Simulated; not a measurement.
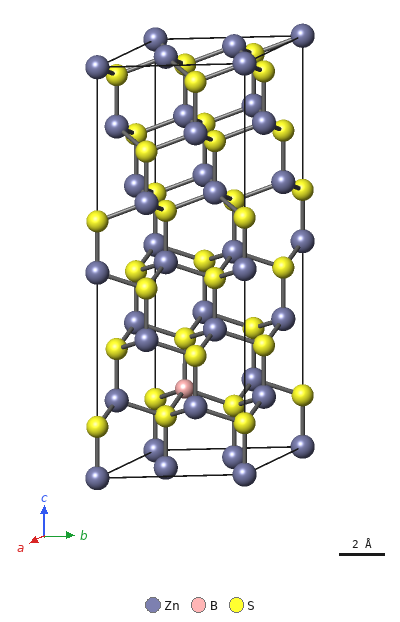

**Figure 1.** The starting structure (ball-and-stick view of the cell of the calculation, seen slightly off an axis). An atom can appear more than once, as a periodic image.

**Geometry relaxation, with input and output: Zn17BS18 (part 1 of 4)**

System: Zn17BS18 (defect cell, 36 atoms in the cell).
Method: DFT, PBE, plane-wave PAW, default files, scalar-relativistic, spin-polarised.

The structure derives from an entry of the Crystallography Open Database. It belongs to a series of runs on one base structure; here: B on a Zn site, charge +0, ions relaxed.

### Input file
```yaml
crystal:
  lattice:
    - [5.718, 3.3012888392, 0.0]
    - [-5.718, 3.3012888392, 0.0]
    - [0.0, 0.0, 18.68999]
  atoms:
    - { symbol: Zn, position: [0.0, 0.0, 0.0] }
    - { symbol: Zn, position: [0.3333333333, 0.6666666667, 0.0] }
    - { symbol: Zn, position: [0.6666666667, 0.3333333333, 0.0] }
    - { symbol: Zn, position: [0.0, 0.0, 0.5] }
    - { symbol: Zn, position: [0.3333333333, 0.6666666667, 0.5] }
    - { symbol: Zn, position: [0.6666666667, 0.3333333333, 0.5] }
    - { symbol: B, position: [0.3498847527, 0.3377682728, 0.1703769058], spin: 1.0 }
    - { symbol: Zn, position: [0.6666666667, 0.0, 0.16667] }
    - { symbol: Zn, position: [0.0, 0.6666666667, 0.16667] }
    - { symbol: Zn, position: [0.3333333333, 1.0, 0.66667] }
    - { symbol: Zn, position: [0.6666666667, 0.6666666666, 0.66667] }
    - { symbol: Zn, position: [0.0, 0.3333333333, 0.66667] }
    - { symbol: Zn, position: [0.3333333333, 1.0, 0.33333] }
    - { symbol: Zn, position: [0.6666666667, 0.6666666666, 0.33333] }
    - { symbol: Zn, position: [0.0, 0.3333333333, 0.33333] }
    - { symbol: Zn, position: [0.3333333333, 0.3333333334, 0.83333] }
    - { symbol: Zn, position: [0.6666666667, 0.0, 0.83333] }
    - { symbol: Zn, position: [0.0, 0.6666666667, 0.83333] }
    - { symbol: S, position: [0.0, 0.0, 0.125] }
    - { symbol: S, position: [0.3333333333, 0.6666666667, 0.125] }
    - { symbol: S, position: [0.6666666667, 0.3333333333, 0.125] }
    - { symbol: S, position: [0.0, 0.0, 0.625] }
    - { symbol: S, position: [0.3333333333, 0.6666666667, 0.625] }
    - { symbol: S, position: [0.6666666667, 0.3333333333, 0.625] }
    - { symbol: S, position: [0.3333333333, 0.3333333334, 0.29167] }
    - { symbol: S, position: [0.6666666667, 0.0, 0.29167] }
    - { symbol: S, position: [0.0, 0.6666666667, 0.29167] }
    - { symbol: S, position: [0.3333333333, 1.0, 0.79167] }
    - { symbol: S, position: [0.6666666667, 0.6666666666, 0.79167] }
    - { symbol: S, position: [0.0, 0.3333333333, 0.79167] }
    - { symbol: S, position: [0.3333333333, 1.0, 0.45833] }
    - { symbol: S, position: [0.6666666667, 0.6666666666, 0.45833] }
    - { symbol: S, position: [0.0, 0.3333333333, 0.45833] }
    - { symbol: S, position: [0.3333333333, 0.3333333334, 0.95833] }
    - { symbol: S, position: [0.6666666667, 0.0, 0.95833] }
    - { symbol: S, position: [0.0, 0.6666666667, 0.95833] }
magnetization:
  spin_polarized: true
kpoints:
  mp_grid: { grid: [3, 3, 1] }
scf:
  occupations: { method: fermi_dirac, width: 0.01 }
hamiltonian:
  xc: pbe
  pseudopotentials: { kind: paw }
output:
  forces: true
  stress: true
  populations: true
  efg:
    quadrupole_moments_barn: { Zn: 0.122, B: 0.04059, S: -0.0694 }
    contact_densities: true
relax:
  f_tol: 0.03
  max_steps: 40
```

Machine: 4 threads of Arm Neoverse V1, 24 GiB of memory available, shared host.

Launch command:
```bash
dft run input.yaml --threads 4 --pin off --max-ram 10240MiB --backend cpu --events-out ev --progress --plain --runs-dir out
```

### Output
```
Warning: output.stress: scf.convergence.dr2_threshold = 1e-7 eV (the SCF's general default) is looser than the 3.6e-9 eV advised for a printed stress (1e-10 eV for each atom of the cell: 36). What an SCF threshold leaves in a stress goes as its square root, and in the free energy as the threshold itself, and one threshold admits the most on a small cell: of the crystals measured, under no hybrid functional and no lock of the moments, on runs that ended without the residual-converged pass, on stresses that held no estimate of that error, the worst erred by over 100 MPa in a component at 1e-7 eV an atom and by under 5 at 1e-10. Every solve of this run answers to scf.convergence.dr2_threshold, and the tensor of one is reported: a single SCF on the reported geometry and on this run's grids (its basis.xc_grid and basis.ecutrho_ratio typed), with scf.convergence.dr2_threshold at 3.6e-9 eV or tighter, prints it and tightens no other solve. Else set scf.convergence.dr2_threshold to 3.6e-9 eV or tighter. The threshold is an SCF's pass mark: one that does not reach it within its budget of iterations ends unconverged, or closes short of it on a stop that the run arms, and scf.convergence.dr2_threshold's page says what that costs each kind of run
Engine: dft, aarch64-unknown-linux-gnu
Pseudopotentials: kind: paw
Pseudopotential: Zn, paw, valence charge 12, recommended cutoff 420 eV (normal), Zn.paw
Pseudopotential: B, paw, valence charge 3, recommended cutoff 420 eV (normal), B.paw
Pseudopotential: S, paw, valence charge 6, recommended cutoff 420 eV (normal), S.paw
Functional definition: PBE
  parameter kappa = 0.804
  parameter beta = 0.06672455060314922
  exchange = pbe_x(kappa = kappa, mu = beta*pi^2/3)
  correlation = pbe_c(beta = beta)
Crystal: 36 atoms, lattice volume = 705.613 Å³
Basis set: ecut = 420 eV, 13731 PW (Γ), exchange–correlation on 90×90×250 points (8 copies of the dense FFT grid, shifted against one another)
Bands: 194, of which v1, the nominal top of the filled ones, is band 158 counted from 1 (157 counted from 0)
Symmetry: 1 space group operations
Space group: P1 (ITA 1), of the structure as read, at distance tolerance 8.9e-5 Å
Magnetic group: BNS 1.1 (UNI 1), of the structure as read, at distance tolerance 8.9e-5 Å
k-points: 5 of 9 (time reversal used)
Non-local potential: Zn, projectors of the file, l = 0: 2, l = 1: 2, l = 2: 3, l = 3: 1
Non-local potential: B, projectors of the file, l = 0: 2, l = 1: 2, l = 2: 1
Non-local potential: S, projectors of the file, l = 0: 2, l = 1: 2, l = 2: 2
PAW form: soft (Blöchl's): semilocal exchange-correlation on the pseudo side does not see the compensation charge
PAW one-centre angular grid: Zn, 590 points (default); XC on 64 Gauss nodes
PAW one-centre angular grid: B, 110 points (default); XC on 64 Gauss nodes
PAW one-centre angular grid: S, 110 points (default); XC on 64 Gauss nodes
Initial density: superposition of atomic densities (chi_scale 0.1, normalization cell, long waves kept (reshape's long-wave potential 0.69 eV rms))
Starting moments: Σ|m| = 1 μB on 1 of 36 sites
Initial wavefunctions: pseudopotential atomic-orbital guess
Functional: x = pbe(κ = 0.804, μ = 0.2195149727645171), c = pbe(β = 0.06672455060314922)
SCF iter   1: F=—  HF=-72844.068292 eV  |F-HF|=—  |Δ(HF+E_count)|=         —  Δρ=2.10e-2 (↑2.10e-2 ↓2.00e-2)  dr2=1.77e1  dr2_m=6.84e-2  M=0.341 μB ∫|m|=0.441 μB  β_m=0.30  ethr=3.10e-3  ⟨swp⟩=5.8  Hψ=7292  notcnv=0  defer=140
preconditioner: auto → Resta (q_TF=auto, 2.385 Å⁻¹)  ε∞=6.1  [insulator: Δε(μ)=0.042 eV  Ē_g=10.968 eV  σ=0.010 eV  W_gap=0.72  n_scr=176 (ndim 8)  ℏωp=24.8 eV  f_vac=0.002  D(μ)=5.09/eV (n_scr^D=12)  ε∞_Penn≈6.1]
spin=Collinear: Resta preconditioning applied to the charge; magnetization (m = ρ↑ − ρ↓) channel mixes plain (no charge-response kernel on spin).
SCF iter   2: F=—  HF=-72842.210783 eV  |F-HF|=—  |Δ(HF+E_count)|=    1.86e0  Δρ=1.24e-2 (↑1.24e-2 ↓1.24e-2)  dr2=4.18e0  dr2_m=1.99e-2  M=0.778 μB ∫|m|=0.798 μB  β_m=0.30  ethr=3.10e-3  ⟨swp⟩=2.0  Hψ=2296  notcnv=0  defer=294
SCF iter   3: F=—  HF=-72841.500005 eV  |F-HF|=—  |Δ(HF+E_count)|=   7.11e-1  Δρ=6.24e-3 (↑6.04e-3 ↓6.24e-3)  dr2=9.26e-1  dr2_m=1.27e-2  M=0.778 μB ∫|m|=0.799 μB  β_m=0.30  ethr=1.33e-3  ⟨swp⟩=2.3  Hψ=2246  notcnv=0  defer=296
SCF iter   4: F=—  HF=-72841.421664 eV  |F-HF|=—  |Δ(HF+E_count)|=   7.83e-2  Δρ=2.65e-3 (↑2.35e-3 ↓2.65e-3)  dr2=1.49e-1  dr2_m=7.98e-3  M=0.778 μB ∫|m|=0.797 μB  β_m=0.30  ethr=2.94e-4  ⟨swp⟩=4.6  Hψ=3694  notcnv=0  defer=299
SCF iter   5: F=—  HF=-72841.451821 eV  |F-HF|=—  |Δ(HF+E_count)|=   3.02e-2  Δρ=1.28e-3 (↑1.28e-3 ↓1.13e-3)  dr2=1.43e-2  dr2_m=5.00e-3  M=0.778 μB ∫|m|=0.802 μB  β_m=0.30  ethr=4.72e-5  ⟨swp⟩=4.2  Hψ=3525  notcnv=0  defer=307
SCF iter   6: F=—  HF=-72841.463818 eV  |F-HF|=—  |Δ(HF+E_count)|=   1.20e-2  Δρ=9.60e-4 (↑9.60e-4 ↓7.95e-4)  dr2=7.99e-3  dr2_m=3.23e-3  M=0.778 μB ∫|m|=0.806 μB  β_m=0.30  ethr=4.55e-6  ⟨swp⟩=2.7  Hψ=3219  notcnv=0  defer=307
SCF iter   7: F=—  HF=-72841.472027 eV  |F-HF|=—  |Δ(HF+E_count)|=   8.21e-3  Δρ=6.17e-4 (↑5.78e-4 ↓6.17e-4)  dr2=1.03e-3  dr2_m=2.12e-3  M=0.778 μB ∫|m|=0.809 μB  β_m=0.30  ethr=2.54e-6  ⟨swp⟩=2.7  Hψ=3475  notcnv=0  defer=307
SCF iter   8: F=—  HF=-72841.474848 eV  |F-HF|=—  |Δ(HF+E_count)|=   2.82e-3  Δρ=5.09e-4 (↑4.53e-4 ↓5.09e-4)  dr2=4.62e-4  dr2_m=1.38e-3  M=0.778 μB ∫|m|=0.811 μB  β_m=0.30  ethr=3.26e-7  ⟨swp⟩=2.0  Hψ=3321  notcnv=0  defer=307
Mixer restart at iter 8: flushing history
spin-set hold released at iteration 8 (site moments contracting): the magnetisation degrees of freedom join the quasi-Newton model from the next iteration; the mixer history was flushed
SCF iter   9: F=—  HF=-72841.476358 eV  |F-HF|=—  |Δ(HF+E_count)|=   1.51e-3  Δρ=4.04e-4 (↑3.69e-4 ↓4.04e-4)  dr2=2.85e-4  dr2_m=8.91e-4  M=0.778 μB ∫|m|=0.814 μB  β_m=0.59  ethr=1.47e-7  ⟨swp⟩=2.1  Hψ=3205  notcnv=0  defer=307
SCF iter  10: F=—  HF=-72841.478991 eV  |F-HF|=—  |Δ(HF+E_count)|=   2.63e-3  Δρ=7.79e-5 (↑6.68e-5 ↓7.79e-5)  dr2=2.31e-5  dr2_m=2.69e-5  M=0.777 μB ∫|m|=0.824 μB  β_m=0.67  ethr=9.05e-8  ⟨swp⟩=3.0  Hψ=4734  notcnv=0  defer=307
SCF iter  11: F=—  HF=-72841.479068 eV  |F-HF|=—  |Δ(HF+E_count)|=   7.72e-5  Δρ=2.13e-5 (↑1.97e-5 ↓2.13e-5)  dr2=4.55e-6  dr2_m=2.06e-6  M=0.777 μB ∫|m|=0.825 μB  β_m=0.72  ethr=7.14e-9  ⟨swp⟩=4.2  Hψ=6500  notcnv=0
SCF iter  12: F=—  HF=-72841.479077 eV  |F-HF|=—  |Δ(HF+E_count)|=   8.80e-6  Δρ=1.40e-5 (↑1.40e-5 ↓1.38e-5)  dr2=2.94e-6  dr2_m=1.66e-7  M=0.777 μB ∫|m|=0.825 μB  β_m=0.75  ethr=1.45e-9  ⟨swp⟩=3.6  Hψ=5138  notcnv=0
SCF iter  13: F=-72841.479078 eV  HF=-72841.479078 eV  |F-HF|=2.47e-7  |Δ(HF+E_count)|=   9.38e-7  Δρ=2.39e-6 (↑2.15e-6 ↓2.39e-6)  dr2=1.68e-7  dr2_m=5.34e-9  M=0.777 μB ∫|m|=0.825 μB  ethr=9.32e-10  ⟨swp⟩=3.0  Hψ=4907  notcnv=0
SCF 1 converged in 13 iterations: F = -72841.479078 eV  dr2 = 1.68e-7
  greatest PAW one-centre occupation: 0.983 electrons in one spin orbital (limit 2), on the Zn atom at site 2 (counted from 0), in its partial waves of l = 2
relax step   1: F+E_penalty+E_count = -72841.47907779 eV  Δ(F+E_penalty+E_count) = +0.000e0 eV  max|allowed force component| = 1.241e0 eV/Å  Δτ_max = 0.0000 Å  (13 SCF iters, dr2 threshold 2.25e-5 eV, accepted)
Initial density: handed on by an earlier stage of this run
Starting moments: Σ|m| = 1 μB on 1 of 36 sites; this step starts from the density that it was given
Initial wavefunctions: those handed on with the density
iter 1 solved again at ethr=7.11e-5 eV; its pass at ethr=3.10e-3 eV (dr2=2.24e-1 eV) is discarded
SCF iter   1: F=—  HF=-72842.084429 eV  |F-HF|=—  |Δ(HF+E_count)|=         —  Δρ=3.66e-3 (↑3.66e-3 ↓3.31e-3)  dr2=2.25e-1  dr2_m=2.60e-2  M=0.194 μB ∫|m|=0.301 μB  β_m=0.30  ethr=7.11e-5  ⟨swp⟩=2.0  Hψ=7670  notcnv=0  defer=292
preconditioner: auto → Resta (q_TF=auto, 2.385 Å⁻¹)  ε∞=6.5  [insulator: Δε(μ)=0.026 eV  Ē_g=10.532 eV  σ=0.010 eV  W_gap=0.57  n_scr=176 (ndim 8)  ℏωp=24.8 eV  f_vac=0.027  D(μ)=15.19/eV (n_scr^D=82)  ε∞_Penn≈6.5]
spin=Collinear: Resta preconditioning applied to the charge; magnetization (m = ρ↑ − ρ↓) channel mixes plain (no charge-response kernel on spin).
SCF iter   2: F=—  HF=-72842.083845 eV  |F-HF|=—  |Δ(HF+E_count)|=   5.85e-4  Δρ=2.82e-3 (↑2.82e-3 ↓2.55e-3)  dr2=1.18e-1  dr2_m=1.92e-2  M=0.112 μB ∫|m|=0.217 μB  β_m=0.65  ethr=7.11e-5  ⟨swp⟩=2.1  Hψ=1886  notcnv=0  defer=292
SCF iter   3: F=—  HF=-72842.100409 eV  |F-HF|=—  |Δ(HF+E_count)|=   1.66e-2  Δρ=5.52e-4 (↑5.41e-4 ↓5.52e-4)  dr2=6.73e-3  dr2_m=3.03e-4  M=0.106 μB ∫|m|=0.112 μB  β_m=0.60  ethr=3.73e-5  ⟨swp⟩=3.6  Hψ=3388  notcnv=0  defer=292
SCF iter   4: F=—  HF=-72842.098084 eV  |F-HF|=—  |Δ(HF+E_count)|=   2.32e-3  Δρ=2.87e-4 (↑2.83e-4 ↓2.87e-4)  dr2=1.74e-3  dr2_m=1.56e-4  M=0.102 μB ∫|m|=0.105 μB  β_m=0.60  ethr=2.14e-6  ⟨swp⟩=2.0  Hψ=3586  notcnv=0  defer=294
SCF iter   5: F=—  HF=-72842.097968 eV  |F-HF|=—  |Δ(HF+E_count)|=   1.16e-4  Δρ=1.18e-4 (↑1.18e-4 ↓1.10e-4)  dr2=4.37e-4  dr2_m=3.31e-5  M=0.106 μB ∫|m|=0.110 μB  β_m=0.77  ethr=5.52e-7  ⟨swp⟩=2.0  Hψ=2949  notcnv=0  defer=294
SCF iter   6: F=—  HF=-72842.098068 eV  |F-HF|=—  |Δ(HF+E_count)|=   1.00e-4  Δρ=3.10e-5 (↑3.10e-5 ↓2.91e-5)  dr2=4.39e-5  dr2_m=8.68e-7  M=0.108 μB ∫|m|=0.113 μB  β_m=0.88  ethr=1.39e-7  ⟨swp⟩=2.0  Hψ=3228  notcnv=0  defer=294
SCF iter   7: F=-72842.098084 eV  HF=-72842.098087 eV  |F-HF|=2.48e-6  |Δ(HF+E_count)|=   1.84e-5  Δρ=1.37e-5 (↑1.33e-5 ↓1.37e-5)  dr2=5.50e-6  dr2_m=5.27e-8  M=0.109 μB ∫|m|=0.114 μB  ethr=1.39e-8  ⟨swp⟩=3.0  Hψ=5136  notcnv=0
SCF 2 converged in 7 iterations: F = -72842.098084 eV  dr2 = 5.50e-6
[... from here on the iterations of each SCF are left out, up to the last one ...]
relax step   2: F+E_penalty+E_count = -72842.09808436 eV  Δ(F+E_penalty+E_count) = -6.190e-1 eV  max|allowed force component| = 1.217e0 eV/Å  Δτ_max = 0.1822 Å  (7 SCF iters, dr2 threshold 9.63e-5 eV, accepted)
[... from here on the SCF iterations and repeated set-up lines of each step are left out, up to the last step ...]
SCF 3 converged in 6 iterations: F = -72842.568317 eV  dr2 = 1.52e-5
relax step   3: F+E_penalty+E_count = -72842.56831678 eV  Δ(F+E_penalty+E_count) = -4.702e-1 eV  max|allowed force component| = 3.174e-1 eV/Å  Δτ_max = 0.1949 Å  (6 SCF iters, dr2 threshold 9.26e-5 eV, accepted)
SCF 4 converged in 28 iterations: F = -72842.462232 eV  dr2 = 7.53e-9
relax step   4: F+E_penalty+E_count = -72842.46223170 eV  Δ(F+E_penalty+E_count) = +1.061e-1 eV  max|allowed force component| = 7.849e-1 eV/Å  Δτ_max = 0.1643 Å  (28 SCF iters, dr2 threshold 6.85e-6 eV, rejected (line search))
SCF 5 converged in 17 iterations: F = -72842.619581 eV  dr2 = 4.14e-8
relax step   5: F+E_penalty+E_count = -72842.61958126 eV  Δ(F+E_penalty+E_count) = -5.126e-2 eV  max|allowed force component| = 8.833e-2 eV/Å  Δτ_max = 0.0715 Å  (17 SCF iters, accepted)
SCF 6 converged in 9 iterations: F = -72842.630527 eV  dr2 = 1.43e-8
relax step   6: F+E_penalty+E_count = -72842.63052693 eV  Δ(F+E_penalty+E_count) = -1.095e-2 eV  max|allowed force component| = 7.611e-2 eV/Å  Δτ_max = 0.0268 Å  (9 SCF iters, accepted)
SCF 7 converged in 9 iterations: F = -72842.605950 eV  dr2 = 1.21e-8
relax step   7: F+E_penalty+E_count = -72842.60594955 eV  Δ(F+E_penalty+E_count) = +2.458e-2 eV  max|allowed force component| = 4.417e-1 eV/Å  Δτ_max = 0.0572 Å  (9 SCF iters, rejected (line search))
SCF 8 converged in 13 iterations: F = -72842.633515 eV  dr2 = 7.97e-8
relax step   8: F+E_penalty+E_count = -72842.63351490 eV  Δ(F+E_penalty+E_count) = -2.988e-3 eV  max|allowed force component| = 3.548e-2 eV/Å  Δτ_max = 0.0152 Å  (13 SCF iters, accepted)
SCF iter   1: F=—  HF=-72842.634250 eV  |F-HF|=—  |Δ(HF+E_count)|=         —  Δρ=1.22e-4 (↑1.12e-4 ↓1.22e-4)  dr2=2.28e-4  dr2_m=3.23e-6  M=0.556 μB ∫|m|=0.583 μB  β_m=0.30  ethr=9.61e-7  ⟨swp⟩=3.0  Hψ=4042  notcnv=0  defer=292
preconditioner: auto → Resta (q_TF=auto, 2.385 Å⁻¹)  ε∞=6.6  [insulator: Δε(μ)=0.057 eV  Ē_g=10.522 eV  σ=0.010 eV  W_gap=0.52  n_scr=176 (ndim 8)  ℏωp=24.8 eV  f_vac=0.025  D(μ)=6.19/eV (n_scr^D=24)  ε∞_Penn≈6.6]
spin=Collinear: Resta preconditioning applied to the charge; magnetization (m = ρ↑ − ρ↓) channel mixes plain (no charge-response kernel on spin).
SCF iter   2: F=—  HF=-72842.634219 eV  |F-HF|=—  |Δ(HF+E_count)|=   3.10e-5  Δρ=8.51e-5 (↑7.82e-5 ↓8.51e-5)  dr2=1.02e-4  dr2_m=1.81e-6  M=0.556 μB ∫|m|=0.583 μB  β_m=0.61  ethr=7.23e-8  ⟨swp⟩=1.6  Hψ=2301  notcnv=0  defer=292
SCF iter   3: F=—  HF=-72842.634203 eV  |F-HF|=—  |Δ(HF+E_count)|=   1.60e-5  Δρ=1.08e-5 (↑1.06e-5 ↓1.08e-5)  dr2=2.29e-6  dr2_m=7.91e-8  M=0.556 μB ∫|m|=0.583 μB  β_m=0.77  ethr=3.23e-8  ⟨swp⟩=2.0  Hψ=3225  notcnv=0  defer=292
SCF iter   4: F=—  HF=-72842.633836 eV  |F-HF|=—  |Δ(HF+E_count)|=   3.67e-4  Δρ=7.90e-6 (↑7.87e-6 ↓7.90e-6)  dr2=1.06e-6  dr2_m=6.20e-9  M=0.556 μB ∫|m|=0.583 μB  β_m=0.62  ethr=7.27e-10  ⟨swp⟩=2.0  Hψ=3228  notcnv=0  defer=292
iter 5 did not close the SCF: its close was put off for a magnetic moment that had not settled (scf_convergence_deferred on its scf_iter line)
SCF iter   5: F=-72842.633835 eV  HF=-72842.633835 eV  |F-HF|=2.23e-9  |Δ(HF+E_count)|=   5.60e-7  Δρ=1.62e-6 (↑1.62e-6 ↓1.59e-6)  dr2=8.87e-8  dr2_m=1.68e-9  M=0.556 μB ∫|m|=0.583 μB  β_m=0.73  ethr=3.17e-11  ⟨swp⟩=2.8  Hψ=6919  notcnv=0
SCF iter   6: F=-72842.633835 eV  HF=-72842.633835 eV  |F-HF|=7.41e-9  |Δ(HF+E_count)|=   2.12e-8  Δρ=5.34e-7 (↑5.34e-7 ↓5.34e-7)  dr2=1.36e-8  dr2_m=1.22e-10  M=0.556 μB ∫|m|=0.583 μB  ethr=2.82e-11  ⟨swp⟩=1.1  Hψ=5207  notcnv=0
SCF 9 converged in 6 iterations: F = -72842.633835 eV  dr2 = 1.36e-8
relax step   9: F+E_penalty+E_count = -72842.63383500 eV  Δ(F+E_penalty+E_count) = -3.201e-4 eV  max|allowed force component| = 1.938e-2 eV/Å  Δτ_max = 0.0047 Å  (6 SCF iters, accepted)
```

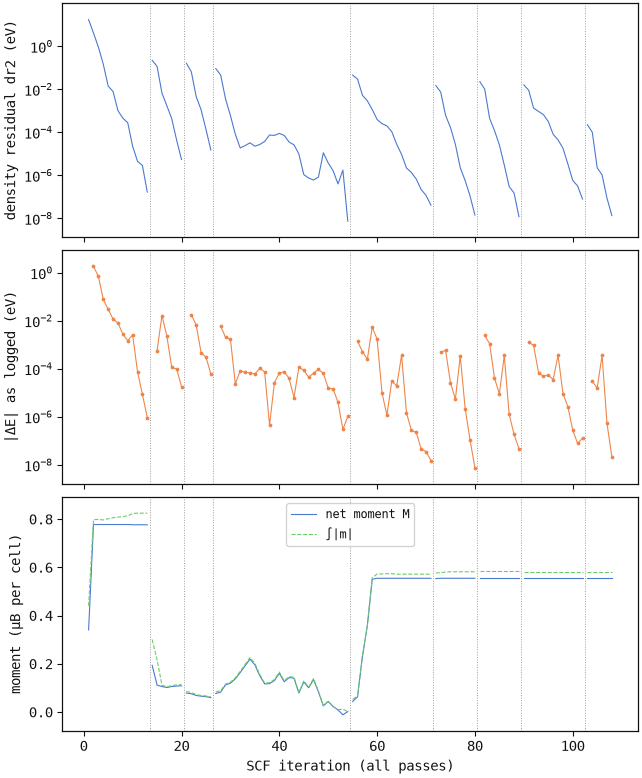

**Figure 2.** Convergence of the self-consistent field: density residual dr2, size of the energy change and magnetic moment against the SCF iteration. The dotted lines part the SCF passes of the relaxation: geometry steps, rejected trials and re-solves on a re-selected basis. The 9 passes take 6 to 28 iterations each, 108 in all. The net moment goes from 0.3 to 0.6 μB per cell.

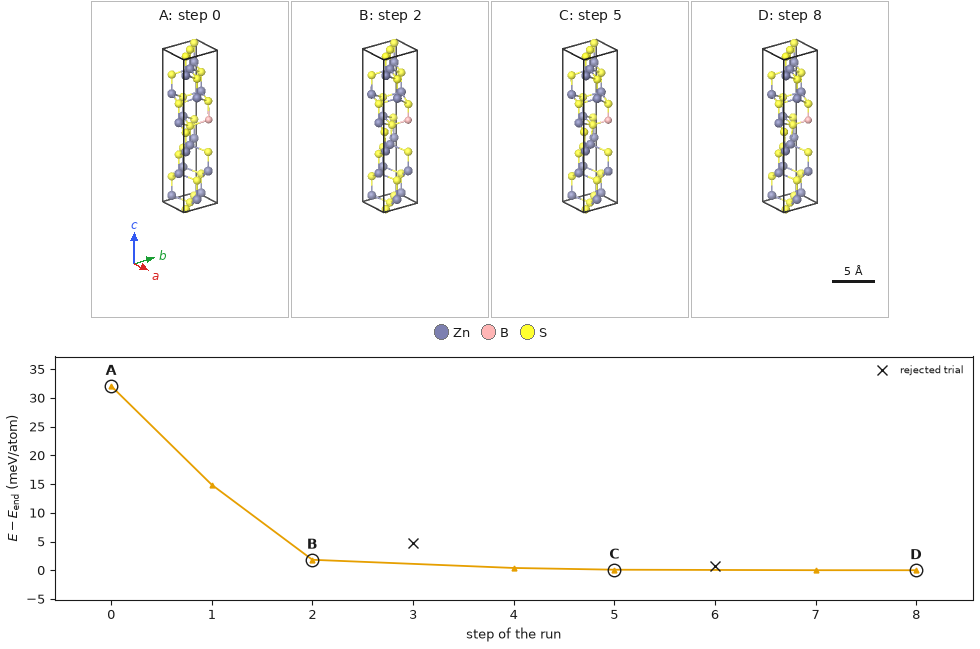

**Figure 3.** Frames of the relaxation (ball-and-stick view of the cell of the calculation (origin shifted), seen slightly off an axis) above the curves, on which the letters mark them (the first geometry is step 0 here and step 1 in the log).

Run time: the run behind this (36 atoms in its input) took 13 min (wall time) on 4 threads of Arm Neoverse V1. The machine was shared with other jobs. The program was a development build.
